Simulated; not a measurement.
# Angle-resolved view of the (210) face of CsCl-type CaCd (slab Ca6Cd5), part 3 of 3

How far below the vacuum do the levels of the (210) face of CsCl-type CaCd (slab Ca6Cd5) lie, and where along the normal do they sit?

DFT, PBEsol, plane-wave PAW, default files, scalar-relativistic (the session's first sound run).

So far, work function, upper face (eV): step 3 (relaxation) 2.87; step 4 (layer-resolved bands, DOS and potential) 2.88.

## Step 5: With spin–orbit coupling

This step: DFT, PBEsol, plane-wave PAW, default files, with spin-orbit coupling.

Spin–orbit coupling splits and shifts levels of heavy atoms, so the bands are solved again with spinors.

Contents of input.yaml:

```yaml
crystal:
  lattice:
    - [3.80926031, 0.0, 0.0]
    - [0.0, 8.5177649972, 0.0]
    - [0.0, 0.0, 21.5177649972]
  atoms:
    - { symbol: Ca, position: [1.0, 0.2990869804, 0.6896718628] }
    - { symbol: Cd, position: [0.5, 0.0097838688, 0.6494781951] }
    - { symbol: Ca, position: [1.0, 0.7077336244, 0.6176199323] }
    - { symbol: Cd, position: [0.5, 0.408760851, 0.579169607] }
    - { symbol: Ca, position: [1.0, 0.108760851, 0.539584804] }
    - { symbol: Cd, position: [0.5, 0.808760851, 0.5] }
    - { symbol: Ca, position: [1.0, 0.508760851, 0.460415196] }
    - { symbol: Cd, position: [0.5, 0.208760851, 0.420830393] }
    - { symbol: Ca, position: [1.0, 0.9097880776, 0.3823800677] }
    - { symbol: Cd, position: [0.5, 0.6077378332, 0.3505218049] }
    - { symbol: Ca, position: [1.0, 0.3184347216, 0.3103281372] }
kpoints:
  mp_grid: { grid: [10, 6, 1] }
  band_path:
    path:
      - [0.5, 0.0, 0.0]
      - [0.0, 0.0, 0.0]
      - [0.0, 0.5, 0.0]
      - [0.5, 0.5, 0.0]
      - [0.5, 0.0, 0.0]
    npoints: 15
scf:
  occupations: { method: fermi_dirac, width: 0.05 }
  n_extra_bands: 40
hamiltonian:
  xc: pbesol
  pseudopotentials: { kind: paw_fr }
output:
  forces: true
  write_potential: true
  volumetric_format: []
  fatbands: true
magnetization:
  noncollinear: true
  spin_orbit: true
```

Started as:

```sh
$ dft run input.yaml --threads 4 --pin off --max-ram 14336MiB --backend cpu --events-out ev --progress --plain --runs-dir out
```

Numbers of over 12 decimals in the logs are rounded to 6 here.

The log of the run:

```text
[...]
non-collinear run that drives no moment, with spin-orbit: no starting moment large enough to seed its density (crystal.atoms[].spin), no starting occupations that ask for one, no magnetisation constraint and no magnetic field, so the semilocal B_xc is pinned to zero
Crystal: 11 atoms, lattice volume = 698.174 Å³
Basis set: ecut = 420 eV, 13703 PW (Γ), exchange–correlation on 54×120×288 points (8 copies of the dense FFT grid, shifted against one another)
Bands: 200, of which v1, the nominal top of the filled ones, is band 160 counted from 1 (159 counted from 0)
Symmetry: 4 space group operations + 4 with time reversal
[...]
k-points: 24 of 60
Projection manifold: j_resolved (fully-relativistic pseudo-atomic orbitals)
[...]
SCF iter   1: F=—  HF=-51699.965877 eV  |F-HF|=—  |Δ(HF+E_count)|=         —  Δρ=2.11e-2  dr2=1.74e1  dr2_m=0.00e0 (ungated)  ethr=3.10e-3  |M|=0.00e0 ∫|m|=0.00e0 μB  |m|>n=0.0e0 m-floor=0.0e0 τ_xc=0.0e0  β_m=1.00  ⟨swp⟩=11.0  Hψ=13113  notcnv=0  defer=434
[...]
spin=Noncollinear: LDOS preconditioning applied to the charge; magnetization (m_x, m_y, m_z) channels mix plain (no charge-response kernel on spin).
SCF iter   2: F=—  HF=-51698.697004 eV  |F-HF|=—  |Δ(HF+E_count)|=    1.27e0  Δρ=2.68e-2  dr2=7.30e0  dr2_m=0.00e0 (ungated)  ethr=3.10e-3  |M|=0.00e0 ∫|m|=0.00e0 μB  |m|>n=0.0e0 m-floor=0.0e0 τ_xc=0.0e0  β_m=0.76  ⟨swp⟩=4.7  Hψ=5314  notcnv=0  defer=494
[...]
SCF iter  10: F=-51697.105247 eV  HF=-51697.105247 eV  |F-HF|=2.11e-8  |Δ(HF+E_count)|=   1.96e-8  Δρ=2.47e-6  dr2=7.41e-8  dr2_m=0.00e0 (ungated)  ethr=6.25e-11  |M|=0.00e0 ∫|m|=0.00e0 μB  |m|>n=0.0e0 m-floor=0.0e0 τ_xc=0.0e0  ⟨swp⟩=23.5  Hψ=22640  notcnv=0
SCF 1 converged in 10 iterations: F = -51697.105247 eV  dr2 = 7.41e-8
[...]
SCF converged after 10 iterations
Magnetization: |M| = 0.0000 μB,  M = (+0.0000, +0.0000, +0.0000) μB
Absolute magnetization: 0.0000 μB (∫|m|)
  site 0: m = (+0.0000, +0.0000, +0.0000) μB, |m| = 0.0000 μB  (R = 1.31 Å)
  site 1: m = (+0.0000, +0.0000, +0.0000) μB, |m| = 0.0000 μB  (R = 1.30 Å)
  site 2: m = (+0.0000, +0.0000, +0.0000) μB, |m| = 0.0000 μB  (R = 1.35 Å)
  site 3: m = (+0.0000, +0.0000, +0.0000) μB, |m| = 0.0000 μB  (R = 1.31 Å)
  site 4: m = (+0.0000, +0.0000, +0.0000) μB, |m| = 0.0000 μB  (R = 1.30 Å)
  site 5: m = (+0.0000, +0.0000, +0.0000) μB, |m| = 0.0000 μB  (R = 1.35 Å)
  site 6: m = (+0.0000, +0.0000, +0.0000) μB, |m| = 0.0000 μB  (R = 1.30 Å)
  site 7: m = (+0.0000, +0.0000, +0.0000) μB, |m| = 0.0000 μB  (R = 1.31 Å)
  site 8: m = (+0.0000, +0.0000, +0.0000) μB, |m| = 0.0000 μB  (R = 1.35 Å)
  site 9: m = (+0.0000, +0.0000, +0.0000) μB, |m| = 0.0000 μB  (R = 1.30 Å)
  site 10: m = (+0.0000, +0.0000, +0.0000) μB, |m| = 0.0000 μB  (R = 1.31 Å)
Free energy (F): -51697.105247 eV
[...]
Internal energy: -51697.047988 eV  (E = F + TS)
E sigma→0 (E₀):  -51697.076618 eV
Entropy (-TS):   -0.057258 eV (-5.205 meV/atom)
Fermi energy:    2.515390 eV
[...]
--- Forces (eV/Å), atoms counted from 1 ---
  atom   1  Ca    -0.00000000    -0.01161707    -0.01662530
  atom   2  Cd     0.00000000     0.00896479    -0.00074412
  atom   3  Ca    -0.00000000    -0.00059824    -0.01296135
  atom   4  Cd    -0.00000000     0.05232401     0.02655739
  atom   5  Ca    -0.00000000    -0.05009064    -0.22277421
  atom   6  Cd     0.00000000     0.00000000     0.00000000
  atom   7  Ca     0.00000000     0.05009064     0.22277421
  atom   8  Cd     0.00000000    -0.05232401    -0.02655739
  atom   9  Ca     0.00000000     0.00059824     0.01296135
  atom  10  Cd    -0.00000000    -0.00896479     0.00074412
  atom  11  Ca     0.00000000     0.01161707     0.01662530
  max |Σ_I F_I| component: 1.39e-17 eV/Å
--- Band table (eV; the first three rows and the last of 24) ---
  k-point 0: bands = [... 156 lower, 1.9444, 1.9444, 2.6873, 2.6873, 3.1338, 3.1338, 3.1679, 3.1679, ... 36 higher]
  k-point 1: bands = [... 156 lower, 2.1406, 2.1406, 2.6543, 2.6543, 2.9327, 2.9327, 3.2580, 3.2580, ... 36 higher]
  k-point 2: bands = [... 156 lower, 2.1246, 2.1246, 2.5734, 2.5734, 2.7996, 2.7996, 3.1444, 3.1444, ... 36 higher]
  k-point 23: bands = [... 156 lower, 1.9096, 1.9096, 2.0452, 2.0452, 2.2844, 2.2844, 2.5977, 2.5977, ... 36 higher]
```

The job ended after 32 min (4 threads of Arm Neoverse V1, shared host; peak memory 11 GiB; 2.1 h of CPU time).

Numbers from this step:

| Property | Result |
| --- | --- |
| free energy | -51697.1052 eV |
| energy at zero smearing | -51697.0766 eV |
| smearing term TS | 0.05726 eV |
| work function, upper face | 2.876 eV |
| work function, lower face | 2.876 eV |

Electronic bands along the path, in eV, zero at the Fermi level; # counts the bands kept:

```csv
point,#21,#22,#23,#24,#25,#26,#27,#28
X,-0.41,-0.41,-0.21,-0.21,0.17,0.17,0.38,0.38
Γ,0.17,0.17,0.62,0.62,0.65,0.65,1.06,1.06
Y,-0.09,-0.09,0.07,0.07,0.45,0.45,0.83,0.83
S,-0.47,-0.47,-0.23,-0.23,0.08,0.08,0.13,0.13
X,-0.41,-0.41,-0.21,-0.21,0.17,0.17,0.38,0.38
```

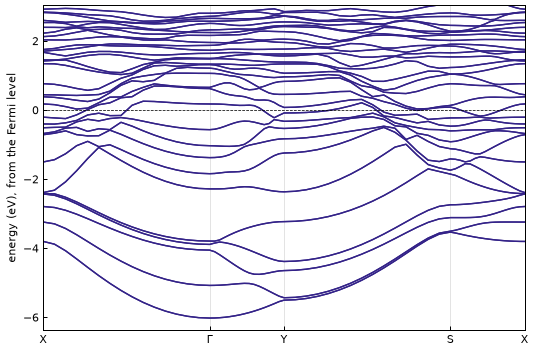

Electronic bands along the path.

The two runs compared:

| quantity | this run | base run | difference |
| --- | --- | --- | --- |
| work function, upper face (eV) | 2.8757 | 2.8768 | -0.00110 |
| work function, lower face (eV) | 2.8757 | 2.8768 | -0.00110 |

Of the bands kept, 6 cross the Fermi level on this path (spinor bands, one electron each).

## Step 6: With LDA

This step: DFT, LDA, plane-wave PAW, default files, scalar-relativistic.

The run is repeated with LDA on the same cell, to see how much the levels hang on the functional.

input.yaml: that of step 5 with these lines changed.

```diff
@@ -19,16 +19,8 @@
   mp_grid: { grid: [10, 6, 1] }
-  band_path:
-    path:
-      - [0.5, 0.0, 0.0]
-      - [0.0, 0.0, 0.0]
-      - [0.0, 0.5, 0.0]
-      - [0.5, 0.5, 0.0]
-      - [0.5, 0.0, 0.0]
-    npoints: 15
 scf:
   occupations: { method: fermi_dirac, width: 0.05 }
-  n_extra_bands: 40
+  n_extra_bands: 20
 hamiltonian:
-  xc: pbesol
-  pseudopotentials: { kind: paw_fr }
+  xc: lda
+  pseudopotentials: { kind: paw }
 output:
@@ -37,5 +29,18 @@
   volumetric_format: []
-  fatbands: true
-magnetization:
-  noncollinear: true
-  spin_orbit: true
+  eigenstates:
+    kpoints:
+      - [0.5, 0.0, 0.0]
+      - [0.45833333, 0.0, 0.0]
+      - [0.41666667, 0.0, 0.0]
+      - [0.375, 0.0, 0.0]
+      - [0.33333333, 0.0, 0.0]
+      - [0.29166667, 0.0, 0.0]
+      # [... 28 more points ...]
+      - [0.5, 0.16666667, 0.0]
+      - [0.5, 0.08333333, 0.0]
+    e_range: [-8.0, 4.0]
+    unfold:
+      supercell_matrix: [[1, 0, 0], [0, 1, 0], [0, 0, 1]]
+      layers:
+        axis: 3
+        edges: [0.124435, 0.430727, 0.430827, 0.569172, 0.569272, 0.875564]
```

The log of the run:

```text
[...]
Crystal: 11 atoms, lattice volume = 698.174 Å³
Basis set: ecut = 420 eV, 13703 PW (Γ)
Bands: 100, of which v1, the nominal top of the filled ones, is band 80 counted from 1 (79 counted from 0)
Symmetry: 4 space group operations
[...]
k-points: 24 of 60
[...]
SCF iter   1: F=—  HF=-51226.150470 eV  |F-HF|=—  |Δ(HF+E_count)|=         —  Δρ=4.38e-3  dr2=1.60e-1  ethr=1.77e-3  ⟨swp⟩=12.4  Hψ=12331  notcnv=0  defer=58
[...]
SCF iter   8: F=-51226.114319 eV  HF=-51226.114319 eV  |F-HF|=7.09e-9  |Δ(HF+E_count)|=   4.34e-8  Δρ=2.20e-6  dr2=5.54e-8  ethr=6.25e-11  ⟨swp⟩=21.2  Hψ=18601  notcnv=0
SCF 1 converged in 8 iterations: F = -51226.114319 eV  dr2 = 5.54e-8
[...]
SCF converged after 8 iterations
Free energy (F): -51226.114319 eV
[...]
Internal energy: -51226.057671 eV  (E = F + TS)
E sigma→0 (E₀):  -51226.085995 eV
Entropy (-TS):   -0.056647 eV (-5.150 meV/atom)
Fermi energy:    2.350223 eV
[...]
--- Forces (eV/Å), atoms counted from 1 ---
  atom   1  Ca    -0.00000000    -0.06944441    -0.21003073
  atom   2  Cd    -0.00000000     0.05365325    -0.12239244
  atom   3  Ca    -0.00000000     0.02352838    -0.13778712
  atom   4  Cd     0.00000000     0.04993255     0.04725625
  atom   5  Ca    -0.00000000    -0.05696047    -0.19601057
  atom   6  Cd    -0.00000000     0.00000000     0.00000000
  atom   7  Ca     0.00000000     0.05696047     0.19601057
  atom   8  Cd     0.00000000    -0.04993255    -0.04725625
  atom   9  Ca     0.00000000    -0.02352838     0.13778712
  atom  10  Cd     0.00000000    -0.05365325     0.12239244
  atom  11  Ca     0.00000000     0.06944441     0.21003073
  max |Σ_I F_I| component: 5.55e-17 eV/Å
--- Band table (eV; the first three rows and the last of 24) ---
  k-point 0: bands = [... 76 lower, 0.9866, 1.3088, 1.8000, 2.5423, 2.9892, 3.0055, 3.3942, 3.5366, ... 16 higher]
  k-point 1: bands = [... 76 lower, 1.1439, 1.3090, 1.9802, 2.5111, 2.7883, 3.0943, 3.3204, 3.3940, ... 16 higher]
  k-point 2: bands = [... 76 lower, 1.4064, 1.7048, 1.9676, 2.4184, 2.6543, 2.9846, 3.0043, 3.3193, ... 16 higher]
  k-point 23: bands = [... 76 lower, 1.2577, 1.4551, 1.8117, 1.8367, 2.1211, 2.4260, 2.4900, 3.1303, ... 16 higher]
```

Elapsed: 77 s, on 4 threads; peak memory 2.2 GiB; 5.1 min of CPU time.

Numbers from this step:

| Item | Value |
| --- | --- |
| free energy | -51226.1143 eV |
| energy at zero smearing | -51226.0860 eV |
| smearing term TS | 0.05665 eV |
| Fermi energy | 2.350 eV |
| work function, upper face | 3.023 eV |
| work function, lower face | 3.023 eV |

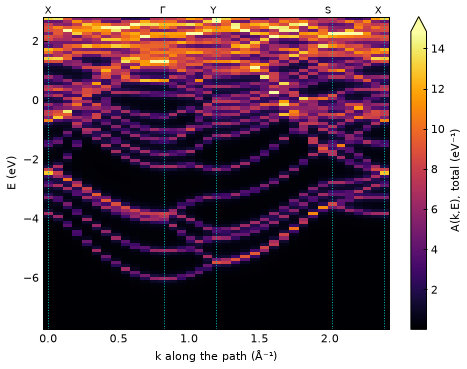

A(k,E), total over k along the path and E. Zero: Fermi level.

Peaks of A(k,E) at the labelled points: for each region the eleven nearest the zero at most, each over 6 % of that point's highest, and the highest may be left out; weight and spread sum the levels within three half widths or 0.3 eV, so near peaks share levels. Peaks of the spectral function, the first 40 of 132 rows:

```csv
point,weight on,E (eV),A (1/eV),weight near the peak,rms spread of levels (eV)
X,total,-1.48,6.55,1,0
X,total,-0.66,12.46,4,0.12
X,total,-0.44,11.79,5,0.178
X,total,-0.2,7.241,3,0.114
X,total,0.18,7.3,3,0.109
X,total,0.4,11.53,3,0.109
X,total,0.76,6.783,1,0
X,total,1.4,13.1,5,0.14
X,total,1.66,16.41,5,0.13
X,total,1.98,9.127,4,0.17
X,total,2.08,10.21,4,0.128
X,top,-1.48,2.821,0.434,0
X,top,-0.66,3.414,1.266,0.114
X,top,-0.44,4.388,1.612,0.17
X,top,-0.2,2.516,1.093,0.113
X,top,0.18,2.378,1.164,0.103
X,top,0.4,4.871,1.164,0.103
X,top,0.76,3.094,0.462,0
X,top,1.4,5.51,1.977,0.138
X,top,1.66,6.526,2.075,0.133
X,top,2,3.312,1.548,0.177
X,top,2.08,3.804,1.364,0.121
X,middle,-1.48,0.906,0.132,0
X,middle,-0.68,5.904,1.466,0.119
X,middle,-0.42,3.182,1.774,0.185
X,middle,-0.2,2.208,0.812,0.114
X,middle,0.18,2.541,0.671,0.117
X,middle,0.42,1.813,0.671,0.117
X,middle,0.76,0.592,0.075,0
X,middle,1.32,2.298,0.574,0.056
X,middle,1.42,2.107,1.134,0.155
X,middle,1.66,3.332,0.842,0.117
X,middle,1.98,2.502,0.898,0.132
Γ,total,-1.82,6.584,1,0
Γ,total,-1.36,6.655,1,0
Γ,total,-1.04,6.677,1,0
Γ,total,-0.56,6.349,1,0
Γ,total,0.2,6.561,1,0
Γ,total,0.64,12.66,2,0.008
Γ,total,1.04,8.134,4,0.1
```

The planar mean, electrostatic potential oscillates, so the rows of the table below give means over windows of 2 Å about each position, cut where the curve ends. Its maxima inside the range that stand out by 2 % of the span (Å: eV): 7.3: -4.01, 9.1: -3.39, 10.8: -3.21, 12.4: -3.39, 14.2: -4.01. Its minima: 7.0: -4.19, 8.2: -5.30, 9.9: -4.37, 11.7: -4.37, 13.3: -5.30, 14.5: -4.19.

From the Fermi level. The planar mean, electrostatic potential by z; means over each step:

| z (Å) | planar mean, electrostatic potential (eV) |
| --- | --- |
| 0 | 3.02 |
| 2 | 3.02 |
| 4 | 2.91 |
| 6 | -0.287 |
| 8 | -4.45 |
| 10 | -3.77 |
| 12 | -3.93 |
| 14 | -4.37 |
| 16 | 1.25 |
| 18 | 2.98 |
| 20 | 3.02 |

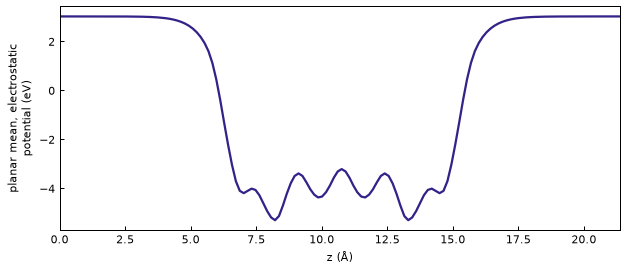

Planar mean, electrostatic potential against z.

Levels are drawn here with a half width of 0.05 eV, so heights of A(k,E) don't compare between steps with other widths.

The two runs compared:

| quantity | this run | base run | difference |
| --- | --- | --- | --- |
| work function, upper face (eV) | 3.0235 | 2.8768 | 0.147 |
| work function, lower face (eV) | 3.0235 | 2.8768 | 0.147 |

The two runs differ clearly in the work function, upper face: 3.02 eV against 2.88 eV.

## Step 7: Results

```
work function                                                                : 2.88 eV
Cd 4d centre of the filled part above −10 eV, from the plotted curve, middle : -8.44 eV
```

In words: The Fermi level of the (210) face of CsCl-type CaCd (slab Ca6Cd5) lies 2.88 eV below the vacuum. These regions are too coarse for a count of the upper face's surface states. At 21.2 eV the valence spectrum has its highest listed peak within 10.8 eV at 8.6 eV (Cd 4d). At 1486.7 eV the valence spectrum has its highest listed peak within 13 eV at 8.5 eV (Cd 4d). The shell named is the one with most of the intensity, cross sections included, not always the one with most states there. With spin-orbit coupling on, the work function stays within 0.02 eV. With LDA, the work function moves from 2.88 to 3.02 eV. The structure comes from a computed Materials Project entry, not from a measurement. Semilocal functionals put filled localised shells such as Cd 4d too near the top of the filled states. Small or evenly spaced maxima in the DOS and spectra can be ripples of the k-mesh or the slab's few quantum-well levels. The slab's own atoms span 8.2 Å, so bulk bands appear as a few quantum-well levels, and states of the two faces can mix.

[Logs are printed without paths, hosts, clocks, repeated set-up lines and the standing remarks that a program may print on its own settings, such as how far it seeks lower states.]

[Hosts, paths, dates, database ids (printed as entryN), source tags and the programs' standing remarks are cut or masked in the printed files.]

[Maps of the electrostatic potential energy from the program leave out the sawtooth potential of an applied field or a dipole correction, so their vacuum need not be flat; work functions include it.]
